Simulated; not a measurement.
# CH3FO2W: single points with varied inputs

Aim: run CH3FO2W under a spread of inputs, and see what each costs and gives.

Method: the settings change from run to run; program: unnamed code, Gaussian basis.

## (1) The geometry

The geometry comes from an earlier relaxation with PBE0-D4 in a triple-zeta def2 set; it is a stationary point, not always the lowest conformer. W takes a core potential in def2 sets; no spin-orbit term is included.

SMILES `[CH3][W](=[O])(=[O])[F]`, 8 atoms, charge 0, spin multiplicity 1.

Atoms are counted from 1 here; the program's logs count them from 0.

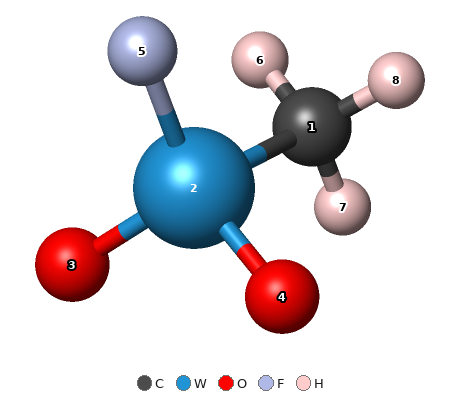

The structure; carbon dark grey, tungsten blue, oxygen red, fluorine light blue, hydrogen pink; atoms are numbered from 1 in the order of the file.

## (2) PBE0-DH/def2-SVPD

File in.yaml:

```yaml
crystal:
  periodic: [false, false, false]
  atoms:
    - {symbol: C, position_ang: [-0.913795, -0.272247, 0.550492]}
    - {symbol: W, position_ang: [0.828216, 0.256516, -0.497936]}
    - {symbol: O, position_ang: [2.073733, -0.599770, 0.275222]}
    - {symbol: O, position_ang: [0.611237, -0.394274, -2.050900]}
    - {symbol: F, position_ang: [1.070284, 2.100725, -0.487329]}
    - {symbol: H, position_ang: [-0.830390, 0.063492, 1.588498]}
    - {symbol: H, position_ang: [-1.058833, -1.354383, 0.543854]}
    - {symbol: H, position_ang: [-1.780461, 0.199932, 0.078110]}
basis:
  gaussian: {orbitals: def2-SVPD}
hamiltonian: {xc: {name: PBE0-DH}}
```

Command:

```console
> dft run in.yaml --threads 4 --pin off --events-out ev --progress --plain --max-ram 10444MiB
```

What it wrote:

```text
Functional definition: PBE0-DH
  name "PBE0-DH"
  cite "Brémond & Adamo, J. Chem. Phys. 135, 024106 (2011) doi:10.1063/1.3604569"
  cite "Perdew, Burke & Ernzerhof, Phys. Rev. Lett. 77, 3865 (1996) doi:10.1103/PhysRevLett.77.3865"
  parameter a = 1/2
  parameter c = 1/8
  exchange = (1 - a)*pbe_x + a*exact_x
  correlation = (1 - c)*pbe_c + c*(mp2_os + mp2_ss)
1422 factors; integrals over basis functions are off by at most 1.3e-3 eV
mean field evaluation 1: about -9688.3870 eV, gradient 9.3e1 eV
mean field evaluation 2: about -9688.5748 eV, gradient 9.3e1 eV
mean field evaluation 4: about -9703.4553 eV, gradient 2.7e1 eV
mean field evaluation 8: about -9704.8547 eV, gradient 6.8e-1 eV
mean field evaluation 16: about -9704.8823 eV, gradient 1.6e-3 eV
mean field -9704.88225753 eV, -356.6478447586 hartree, gradient 3.2e-6 eV, S^2 0.000000; 0 other end points of the search recorded, 0 dependent functions left out
4 core orbitals not correlated: weight in the atoms' cores, before any rotation towards them, 1.000 or more for the frozen orbitals, at most 0.000 for the correlated occupied ones
reference -9704.88228476 eV, -356.6478457594 hartree; 20, 20 occupied and 124, 124 virtual orbitals, 1422 factors
second order -40.30757738 eV of doubles, -0.00000000 eV of singles
Total energy: -9709.92073193 eV, -356.8330052779 hartree
```

Run time: 2.5 s. Hardware: 4 threads of Intel Xeon Platinum 8488C, shared host.

## (3) wB97M-V/def2-TZVPD

Set apart from the defaults: a point charge of -1.00 e beside it, the search for lower states set to full.

in.yaml, as its differences from that of step 2:

```diff
@@ -12,3 +12,5 @@
 basis:
-  gaussian: {orbitals: def2-SVPD}
-hamiltonian: {xc: {name: PBE0-DH}}
+  gaussian: {orbitals: def2-TZVPD, point_charges: [{charge: -1.00, position_ang: [5.407, 0.366, -0.761]}]}
+hamiltonian: {xc: {name: wB97M-V}}
+scf: {lower_state_search: full}
+output: {forces: true}
```

The command is unchanged.

What it wrote (excerpt; [...] marks lines left out):

```text
Functional definition: wB97M-V
  name "wB97M-V"
  cite "Mardirossian & Head-Gordon, J. Chem. Phys. 144, 214110 (2016) doi:10.1063/1.4952647"
  cite "Becke, J. Chem. Phys. 107, 8554 (1997) doi:10.1063/1.475007"
  cite "Vydrov & Van Voorhis, J. Chem. Phys. 133, 244103 (2010) doi:10.1063/1.3521275"
  # Of w^i u^j: cxij and so on, Table III.
[...]
  gx(w, u) = 1 - cx + cx01*u + cx10*w
  gss(w, u) = css00 + css04*u^4 + css10*w + css20*w^2 + css43*w^4*u^3
  gos(w, u) = cos00 + cos10*w + (cos20 + cos21*u)*w^2 + (cos60 + cos61*u)*w^6
[...]
      + integral(e_c_pw_mod_opposite_spin*gos(b97_w_opposite, b97_u_opposite)) + vv10(b, c)
1278 factors; their error is unknown
390 factors; integrals over basis functions are off by at most 2.6e-5 eV
[...]
mean field -9725.70028351 eV, -357.4128931026 hartree, gradient 4.6e-5 eV, S^2 0.000000; 3 other end points of the search recorded, 0 dependent functions left out
[...]
reference -9725.70036083 eV, -357.4128959439 hartree; 24, 24 occupied and 203, 203 virtual orbitals, 1278 factors
Total energy: -9725.70036083 eV, -357.4128959439 hartree
Atom 0 at    -0.913795    -0.272247     0.550492 Å, force    -0.264620    -0.009995     0.151588 eV/Å
Atom 1 at     0.828216     0.256516    -0.497936 Å, force     1.601377    -0.446936     0.092518 eV/Å
Atom 2 at     2.073733    -0.599770     0.275222 Å, force    -0.830575     0.191639    -0.154210 eV/Å
Atom 3 at     0.611237    -0.394274    -2.050900 Å, force    -0.227522    -0.098651    -0.163453 eV/Å
Atom 4 at     1.070284     2.100725    -0.487329 Å, force    -0.160012     0.291978     0.063301 eV/Å
Atom 5 at    -0.830390     0.063492     1.588498 Å, force    -0.050707    -0.034858    -0.046082 eV/Å
Atom 6 at    -1.058833    -1.354383     0.543854 Å, force     0.006134     0.071520     0.013361 eV/Å
Atom 7 at    -1.780461     0.199932     0.078110 Å, force     0.000239    -0.036616     0.068221 eV/Å
Dipole moment:    -0.152400     0.194561     0.318442 e Å
```

Wall time 16 s (4 threads of Intel Xeon Platinum 8488C, shared host); peak memory 0.91 GiB.

Largest force 1.665 eV/Å, dipole 1.94 D.

## (4) SVWN5/def2-SVPD

in.yaml, as its differences from that of step 3:

```diff
@@ -12,5 +12,4 @@
 basis:
-  gaussian: {orbitals: def2-TZVPD, point_charges: [{charge: -1.00, position_ang: [5.407, 0.366, -0.761]}]}
-hamiltonian: {xc: {name: wB97M-V}}
-scf: {lower_state_search: full}
+  gaussian: {orbitals: def2-SVPD}
+hamiltonian: {xc: {name: SVWN5}}
 output: {forces: true}
```

Same command.

What it wrote (excerpt; [...] marks lines left out):

```text
Functional definition: SVWN5
  name "SVWN5"
  cite "Dirac, Proc. Camb. Phil. Soc. 26, 376 (1930) doi:10.1017/S0305004100016108"
  cite "Slater, Phys. Rev. 81, 385 (1951) doi:10.1103/PhysRev.81.385"
  cite "Vosko, Wilk & Nusair, Can. J. Phys. 58, 1200 (1980) doi:10.1139/p80-159"
[...]
1232 factors; their error is unknown
[...]
mean field -9662.92215306 eV, -355.1058393609 hartree, gradient 1.6e-5 eV, S^2 0.000000; 0 other end points of the search recorded, 0 dependent functions left out
[...]
reference -9662.92220297 eV, -355.1058411952 hartree; 24, 24 occupied and 124, 124 virtual orbitals, 1232 factors
Total energy: -9662.92220297 eV, -355.1058411952 hartree
Atom 0 at    -0.913795    -0.272247     0.550492 Å, force     0.721589     0.202361    -0.436167 eV/Å
Atom 1 at     0.828216     0.256516    -0.497936 Å, force    -0.865840     0.640868     0.600674 eV/Å
Atom 2 at     2.073733    -0.599770     0.275222 Å, force     0.575620    -0.480819     0.293832 eV/Å
Atom 3 at     0.611237    -0.394274    -2.050900 Å, force    -0.050085    -0.392866    -0.701396 eV/Å
Atom 4 at     1.070284     2.100725    -0.487329 Å, force     0.055073     0.217520    -0.015191 eV/Å
Atom 5 at    -0.830390     0.063492     1.588498 Å, force     0.082417     0.170120     0.542304 eV/Å
Atom 6 at    -1.058833    -1.354383     0.543854 Å, force    -0.082928    -0.601521    -0.001927 eV/Å
Atom 7 at    -1.780461     0.199932     0.078110 Å, force    -0.435846     0.244336    -0.282128 eV/Å
Dipole moment:    -0.512944     0.148783     0.335602 e Å
```

Wall time 0.75 s (4 threads of Intel Xeon Platinum 8488C, shared host).

Largest force 1.233 eV/Å, dipole 3.03 D.

## (5) revPBE/def2-mTZVPP

This run has multiplicity 3, atoms shaken by 0.03 Å.

File in.yaml:

```yaml
crystal:
  periodic: [false, false, false]
  atoms:
    - {symbol: C, position_ang: [-0.890304, -0.210966, 0.565382]}
    - {symbol: W, position_ang: [0.805305, 0.277347, -0.469942]}
    - {symbol: O, position_ang: [2.063728, -0.573527, 0.228741]}
    - {symbol: O, position_ang: [0.608948, -0.428629, -2.085193]}
    - {symbol: F, position_ang: [1.040533, 2.087115, -0.502711]}
    - {symbol: H, position_ang: [-0.843470, 0.114996, 1.611820]}
    - {symbol: H, position_ang: [-1.035624, -1.336097, 0.496836]}
    - {symbol: H, position_ang: [-1.754490, 0.215726, 0.074132]}
basis:
  gaussian: {orbitals: def2-mTZVPP}
magnetization: {spin_polarized: true, initial_magnetization: 2}
hamiltonian: {xc: {name: revPBE}}
output: {forces: true}
```

Launched as before.

What it wrote (excerpt; [...] marks lines left out):

```text
Functional definition: revPBE
  name "revPBE"
  cite "Zhang & Yang, Phys. Rev. Lett. 80, 890 (1998) doi:10.1103/PhysRevLett.80.890"
  cite "Perdew, Burke & Ernzerhof, Phys. Rev. Lett. 77, 3865 (1996) doi:10.1103/PhysRevLett.77.3865"
[...]
1154 factors; their error is unknown
[...]
mean field -9725.22187409 eV, -357.3953118806 hartree, gradient 1.4e-5 eV, S^2 2.005783; 8 other end points of the search recorded, 0 dependent functions left out
[...]
reference -9725.22192221 eV, -357.3953136489 hartree; 25, 23 occupied and 117, 119 virtual orbitals, 1154 factors
Total energy: -9725.22192221 eV, -357.3953136489 hartree
Atom 0 at    -0.890304    -0.210966     0.565382 Å, force    -0.482404    -1.738976     0.960216 eV/Å
Atom 1 at     0.805305     0.277347    -0.469942 Å, force    -1.911347     1.686165     0.304297 eV/Å
Atom 2 at     2.063728    -0.573527     0.228741 Å, force     3.864117    -3.030176     2.728055 eV/Å
Atom 3 at     0.608948    -0.428629    -2.085193 Å, force    -0.654021    -1.381416    -4.052196 eV/Å
Atom 4 at     1.040533     2.087115    -0.502711 Å, force     0.071414     3.294772    -0.262239 eV/Å
Atom 5 at    -0.843470     0.114996     1.611820 Å, force    -0.352409    -0.122327     0.275258 eV/Å
Atom 6 at    -1.035624    -1.336097     0.496836 Å, force     0.014784     0.736883     0.375625 eV/Å
Atom 7 at    -1.754490     0.215726     0.074132 Å, force    -0.550134     0.555076    -0.329017 eV/Å
Dipole moment:    -0.312823     0.024020     0.130204 e Å
```

It took 5.5 s on 4 threads of Intel Xeon Platinum 8488C, shared host.

Largest force 5.617 eV/Å, dipole 1.63 D, ⟨S²⟩ 2.006.

## (6) B2PLYP/def2-SVP

Set apart from the defaults: multiplicity 3, high accuracy.

File in.yaml:

```yaml
crystal:
  periodic: [false, false, false]
  atoms:
    - {symbol: C, position_ang: [-0.913795, -0.272247, 0.550492]}
    - {symbol: W, position_ang: [0.828216, 0.256516, -0.497936]}
    - {symbol: O, position_ang: [2.073733, -0.599770, 0.275222]}
    - {symbol: O, position_ang: [0.611237, -0.394274, -2.050900]}
    - {symbol: F, position_ang: [1.070284, 2.100725, -0.487329]}
    - {symbol: H, position_ang: [-0.830390, 0.063492, 1.588498]}
    - {symbol: H, position_ang: [-1.058833, -1.354383, 0.543854]}
    - {symbol: H, position_ang: [-1.780461, 0.199932, 0.078110]}
basis:
  gaussian: {orbitals: def2-SVP}
magnetization: {spin_polarized: true, initial_magnetization: 2}
hamiltonian: {xc: {name: B2PLYP}}
accuracy: high
output: {forces: true}
```

The command is unchanged.

What it wrote (excerpt; [...] marks lines left out):

```text
Functional definition: B2PLYP
  name "B2PLYP"
  cite "Grimme, J. Chem. Phys. 124, 034108 (2006) doi:10.1063/1.2148954"
  cite "Becke, Phys. Rev. A 38, 3098 (1988) doi:10.1103/PhysRevA.38.3098"
  cite "Lee, Yang & Parr, Phys. Rev. B 37, 785 (1988) doi:10.1103/PhysRevB.37.785"
[...]
2356 factors; integrals over basis functions are off by at most 4.7e-9 eV
[...]
mean field -9695.73330187 eV, -356.3116268398 hartree, gradient 2.3e-8 eV, S^2 2.054952; 8 other end points of the search recorded, 0 dependent functions left out
4 core orbitals not correlated: weight in the atoms' cores, before any rotation towards them, 1.000 or more for the frozen orbitals, at most 0.000 for the correlated occupied ones
reference -9695.73332993 eV, -356.3116278709 hartree; 21, 19 occupied and 78, 80 virtual orbitals, 2356 factors
second order -34.64377523 eV of doubles, -0.00000000 eV of singles
[...]
Total energy: -9705.08714924 eV, -356.6553743904 hartree
Atom 0 at    -0.913795    -0.272247     0.550492 Å, force     0.076558    -0.062050    -0.056103 eV/Å
Atom 1 at     0.828216     0.256516    -0.497936 Å, force    -2.188160     2.414953     1.593970 eV/Å
Atom 2 at     2.073733    -0.599770     0.275222 Å, force     3.822196    -2.467875     2.999269 eV/Å
Atom 3 at     0.611237    -0.394274    -2.050900 Å, force    -1.215391    -1.760630    -5.015419 eV/Å
Atom 4 at     1.070284     2.100725    -0.487329 Å, force     0.079987     1.945761     0.121042 eV/Å
Atom 5 at    -0.830390     0.063492     1.588498 Å, force    -0.131959     0.137055     0.254916 eV/Å
Atom 6 at    -1.058833    -1.354383     0.543854 Å, force    -0.168550    -0.364364     0.074013 eV/Å
Atom 7 at    -1.780461     0.199932     0.078110 Å, force    -0.274680     0.157150     0.028312 eV/Å
Dipole moment:    -0.193370    -0.109727     0.111880 e Å
```

Wall time 30 s (4 threads of Intel Xeon Platinum 8488C, shared host); peak memory 0.95 GiB.

Largest force 5.453 eV/Å, dipole 1.20 D, ⟨S²⟩ 2.055.

## (7) B97/def2-mTZVP

This run has multiplicity 3, restricted open-shell orbitals, relativity set to none.

in.yaml, as its differences from that of step 6:

```diff
@@ -12,6 +12,5 @@
 basis:
-  gaussian: {orbitals: def2-SVP}
-magnetization: {spin_polarized: true, initial_magnetization: 2}
-hamiltonian: {xc: {name: B2PLYP}}
-accuracy: high
+  gaussian: {orbitals: def2-mTZVP}
+magnetization: {spin_polarized: false, initial_magnetization: 2}
+hamiltonian: {xc: {name: B97}, pseudopotentials: {relativity: none}}
 output: {forces: true}
```

Same command.

What it wrote (excerpt; [...] marks lines left out):

```text
Functional definition: B97
  name "B97"
  cite "Becke, J. Chem. Phys. 107, 8554 (1997) doi:10.1063/1.475007"
[...]
      + integral(e_c_pw_opposite_spin*poly(b97_u_opposite, cos0, cos1, cos2))
1143 factors; their error is unknown
[...]
mean field -9722.60148168 eV, -357.2990142359 hartree, gradient 6.2e-6 eV, S^2 2.000000; 8 other end points of the search recorded, 0 dependent functions left out
[...]
reference -9722.60150885 eV, -357.2990152342 hartree; 25, 23 occupied and 106, 108 virtual orbitals, 1143 factors
Total energy: -9722.60150885 eV, -357.2990152342 hartree
Atom 0 at    -0.913795    -0.272247     0.550492 Å, force    -0.062405    -0.087866     0.029092 eV/Å
Atom 1 at     0.828216     0.256516    -0.497936 Å, force    -2.246536     2.123066     1.604804 eV/Å
Atom 2 at     2.073733    -0.599770     0.275222 Å, force     3.716724    -2.345571     2.784061 eV/Å
Atom 3 at     0.611237    -0.394274    -2.050900 Å, force    -1.058771    -1.675203    -4.813953 eV/Å
Atom 4 at     1.070284     2.100725    -0.487329 Å, force     0.147640     2.020699     0.085068 eV/Å
Atom 5 at    -0.830390     0.063492     1.588498 Å, force    -0.187422     0.059724     0.072350 eV/Å
Atom 6 at    -1.058833    -1.354383     0.543854 Å, force    -0.167601    -0.147867     0.092971 eV/Å
Atom 7 at    -1.780461     0.199932     0.078110 Å, force    -0.141629     0.053018     0.145607 eV/Å
Dipole moment:    -0.203546    -0.118183     0.117516 e Å
```

Wall time 16 s (4 threads of Intel Xeon Platinum 8488C, shared host); peak memory 0.72 GiB.

Largest force 5.206 eV/Å, dipole 1.26 D.

## (8) HSE06/def2-SVPD

Set apart from the defaults: density fitting with def2-universal-jkfit, D4 dispersion.

in.yaml, as its differences from that of step 7:

```diff
@@ -12,5 +12,3 @@
 basis:
-  gaussian: {orbitals: def2-mTZVP}
-magnetization: {spin_polarized: false, initial_magnetization: 2}
-hamiltonian: {xc: {name: B97}, pseudopotentials: {relativity: none}}
-output: {forces: true}
+  gaussian: {orbitals: def2-SVPD, fitting: {mean_field: def2-universal-jkfit}}
+hamiltonian: {xc: {name: HSE06}, dispersion: d4}
```

Launched as before.

What it wrote (excerpt; [...] marks lines left out):

```text
Functional definition: HSE06
  name "HSE06"
  cite "Heyd, Scuseria & Ernzerhof, J. Chem. Phys. 118, 8207 (2003) doi:10.1063/1.1564060"
  cite "Krukau, Vydrov, Izmaylov & Scuseria, J. Chem. Phys. 125, 224106 (2006) doi:10.1063/1.2404663"
  cite "Heyd & Scuseria, J. Chem. Phys. 120, 7274 (2004) doi:10.1063/1.1668634"
  cite "Ernzerhof & Perdew, J. Chem. Phys. 109, 3313 (1998) doi:10.1063/1.476928"
  cite "Perdew, Burke & Ernzerhof, Phys. Rev. Lett. 77, 3865 (1996) doi:10.1103/PhysRevLett.77.3865"
  parent pbe
[...]
  # The whole range is PBE's own exchange, as in plane waves. The composition of these papers is wPBEh.
[...]
587 factors; integrals over basis functions are off by at most 2.4e-1 eV
587 factors; integrals over basis functions are off by at most 1.9e-7 eV
[...]
mean field -9712.26677533 eV, -356.9192207824 hartree, gradient 3.7e-5 eV, S^2 0.000000; 0 other end points of the search recorded, 0 dependent functions left out
reference -9712.26682889 eV, -356.9192227508 hartree; 24, 24 occupied and 124, 124 virtual orbitals, 587 factors
Total energy: -9712.39965829 eV, -356.9241041413 hartree
```

Run time: 1.2 s. Hardware: 4 threads of Intel Xeon Platinum 8488C, shared host.

## (9) revPBE/ANO-RCC-VTZP

Set apart from the defaults: charge +1, multiplicity 2, D3(BJ) dispersion, relativity set to none, high accuracy.

in.yaml, as its differences from that of step 8:

```diff
@@ -12,3 +12,6 @@
 basis:
-  gaussian: {orbitals: def2-SVPD, fitting: {mean_field: def2-universal-jkfit}}
-hamiltonian: {xc: {name: HSE06}, dispersion: d4}
+  gaussian: {orbitals: ANO-RCC-VTZP}
+total_charge: 1
+magnetization: {spin_polarized: true, initial_magnetization: 1}
+hamiltonian: {xc: {name: revPBE}, dispersion: d3bj, pseudopotentials: {relativity: none}}
+accuracy: high
```

Launched as before.

What it wrote (excerpt; [...] marks lines left out):

```text
Functional definition: revPBE
  name "revPBE"
  cite "Zhang & Yang, Phys. Rev. Lett. 80, 890 (1998) doi:10.1103/PhysRevLett.80.890"
  cite "Perdew, Burke & Ernzerhof, Phys. Rev. Lett. 77, 3865 (1996) doi:10.1103/PhysRevLett.77.3865"
[...]
5085 factors; integrals over basis functions are off by at most 5.4e-9 eV
[...]
mean field -375281.97468363 eV, -13791.3581943648 hartree, gradient 5.2e-8 eV, S^2 0.753996; 4 other end points of the search recorded, 0 dependent functions left out
reference -375281.97469038 eV, -13791.3581946126 hartree; 54, 53 occupied and 212, 213 virtual orbitals, 5085 factors
WARN: the results are in doubt because the basis set is contracted for relativity, which is off
Total energy: -375282.35666294 eV, -13791.3722318454 hartree
In doubt: the basis set is contracted for relativity, which is off
```

Wall time 2 min (4 threads of Intel Xeon Platinum 8488C, shared host); peak memory 2.7 GiB.

⟨S²⟩ 0.754. The log holds a warning on this run.

## (10) PBEsol/def2-SVPD

Options: unrestricted orbitals, D3(BJ) with three-body dispersion.

in.yaml, as its differences from that of step 9:

```diff
@@ -12,6 +12,4 @@
 basis:
-  gaussian: {orbitals: ANO-RCC-VTZP}
-total_charge: 1
-magnetization: {spin_polarized: true, initial_magnetization: 1}
-hamiltonian: {xc: {name: revPBE}, dispersion: d3bj, pseudopotentials: {relativity: none}}
-accuracy: high
+  gaussian: {orbitals: def2-SVPD}
+magnetization: {spin_polarized: true, initial_magnetization: 0}
+hamiltonian: {xc: {name: PBEsol}, dispersion: d3bjatm}
```

Same command.

What it wrote:

```text
Functional definition: PBEsol
  name "PBEsol"
  cite "Perdew et al., Phys. Rev. Lett. 100, 136406 (2008) doi:10.1103/PhysRevLett.100.136406"
  cite "Perdew, Burke & Ernzerhof, Phys. Rev. Lett. 77, 3865 (1996) doi:10.1103/PhysRevLett.77.3865"
  parent pbesol
  exchange = pbesol_x
  correlation = pbesol_c
1232 factors; their error is unknown
mean field evaluation 1: about -9661.4863 eV, gradient 8.0e1 eV
mean field evaluation 2: about -9332.5166 eV, gradient 2.5e2 eV
mean field evaluation 4: about -9683.1554 eV, gradient 2.9e1 eV
mean field evaluation 8: about -9686.0950 eV, gradient 3.9e-1 eV
mean field evaluation 16: about -9686.0339 eV, gradient 5.7e-3 eV
mean field -9686.03387472 eV, -355.9551794665 hartree, gradient 1.3e-5 eV, S^2 0.000000; 0 other end points of the search recorded, 0 dependent functions left out
reference -9686.03392766 eV, -355.9551814118 hartree; 24, 24 occupied and 124, 124 virtual orbitals, 1232 factors
Total energy: -9686.10155187 eV, -355.9576665558 hartree
```

It took 1.6 s on 4 threads of Intel Xeon Platinum 8488C, shared host.

⟨S²⟩ 0.000.

## (11) All runs side by side

| level | charge | multiplicity | geometry | functions | energy (eV) | time |
| --- | --- | --- | --- | --- | --- | --- |
| PBE0-DH/def2-SVPD | 0 | 1 | relaxed | 148 | -9709.921 | 2.5 s |
| wB97M-V/def2-TZVPD | 0 | 1 | relaxed, point charge | 227 | -9725.700 | 16 s |
| SVWN5/def2-SVPD | 0 | 1 | relaxed | 148 | -9662.922 | 0.75 s |
| revPBE/def2-mTZVPP | 0 | 3 | shaken | 142 | -9725.222 | 5.5 s |
| B2PLYP/def2-SVP | 0 | 3 | relaxed | 103 | -9705.087 | 30 s |
| B97/def2-mTZVP | 0 | 3 | relaxed | 131 | -9722.602 | 16 s |
| HSE06/def2-SVPD | 0 | 1 | relaxed | 148 | -9712.400 | 1.2 s |
| revPBE/ANO-RCC-VTZP | 1 | 2 | relaxed | 266 | -375282.357 | 2 min |
| PBEsol/def2-SVPD | 0 | 1 | relaxed | 148 | -9686.102 | 1.6 s |

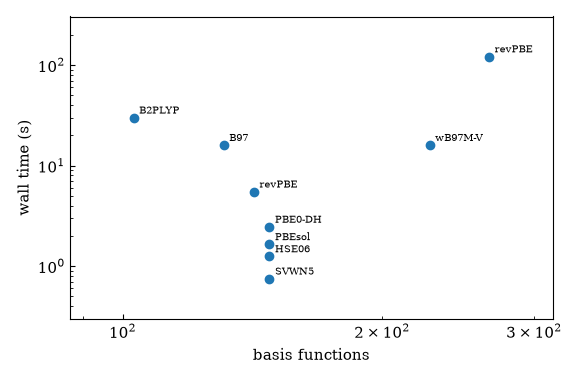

Wall time against the number of basis functions (shared host).

## (12) Summary of results

| quantity | value |
| --- | --- |
| runs | 9 |
| quickest | SVWN5/def2-SVPD, 0.75 s |
| slowest | revPBE/ANO-RCC-VTZP, 2 min |
| spread of total energies, same state and geometry | 49.5 eV |

Run time spans a factor of 163, from SVWN5/def2-SVPD to revPBE/ANO-RCC-VTZP. The jobs differ in tasks and options as well as level. The totals spread over 49 eV; they can't be compared across methods or bases. At the PBE0-D4/def2-TZVP geometry and in the same state, runs without warnings or point charges leave forces up to 1.23 eV/Å (SVWN5/def2-SVPD).
